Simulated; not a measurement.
# Counting the atoms in a cell of Na₂Au

Na₂Au in the tetragonal space group I4/mcm, a = 7.285 Å and c = 5.510 Å. Cell and atoms were relaxed with PBEsol.

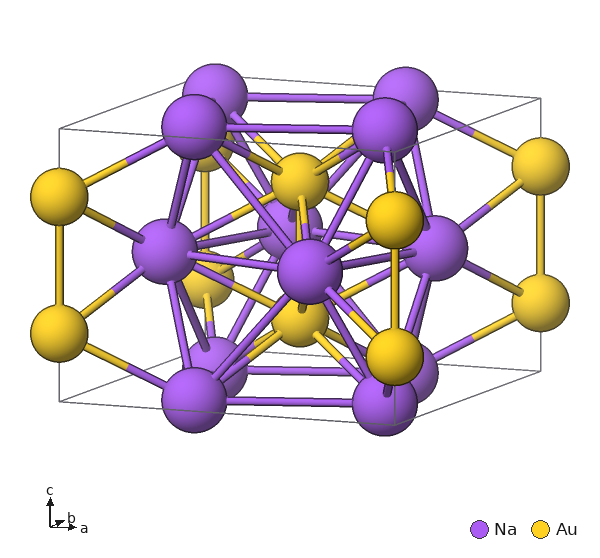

An atom on a face belongs half to this cell, one on an edge a quarter and one at a corner an eighth, since the neighbouring cells share it. That gives:

```
element       place  drawn  share of each  atoms
     Na   on a face      8            1/2      4
     Na      inside      4              1      4
     Au  on an edge      8            1/4      2
     Au      inside      2              1      2
```

So the cell holds 8 Na and 4 Au, which is four formula units of Na₂Au.

Its volume is 292.44 Å³ and the atoms in it weigh 971.78 u, so the density is 971.78 × 1.6605 / 292.44 = 5.52 g/cm³.

Measured cost: 3.8 min on 4 threads of Arm Neoverse V1, shared host (cell relaxation, PBEsol, spin-orbit, Na2Au, 6 atoms, k-mesh 8×8×8, cutoff 420 eV).
